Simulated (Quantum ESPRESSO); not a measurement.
# Infrared spectrum of CdBr₂ from first principles

CdBr₂ in the trigonal space group R3̄m; a = 3.917 Å and c = 18.284 Å. The modes were computed with LDA in Quantum ESPRESSO (a plane-wave cutoff of 544 eV and 6 × 6 × 6 k-points), at the computed lattice constants. Each line is drawn with a width of 4 cm⁻¹, chosen for the plot; the lines are those of transverse modes, and the longitudinal ones of polar modes lie higher.

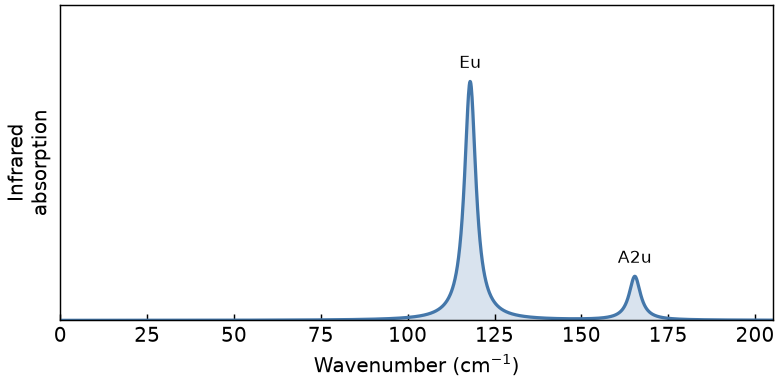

The primitive cell has three atoms, so there are 6 optical modes at the zone centre; they fall on four frequencies. In the infrared spectrum the Eu mode at 118.0 cm⁻¹ stands out.

Wall times in the study that this comes from, which may hold more runs than are used here (LDA, CdBr2, 3 atoms, k-mesh 6×6×6, cutoff 40 Ry), on shared hosts:

| program | run | hardware | wall time |
| --- | --- | --- | --- |
| Quantum ESPRESSO's pw.x | SCF | 4 MPI ranks of Intel Xeon Platinum 8488C (Sapphire Rapids) | 13 s |
| Quantum ESPRESSO's ph.x | phonons by linear response | 4 MPI ranks of Intel Xeon Platinum 8488C (Sapphire Rapids) | 4.7 min |
| Quantum ESPRESSO's dynmat.x | zone-centre modes, IR and Raman | 1 thread of Intel Xeon Platinum 8488C (Sapphire Rapids) | 0.67 s |

Each time is that of one step. Some steps read the files of earlier runs, which need not all be listed here.

[This study's Quantum ESPRESSO runs used version 7.5.]
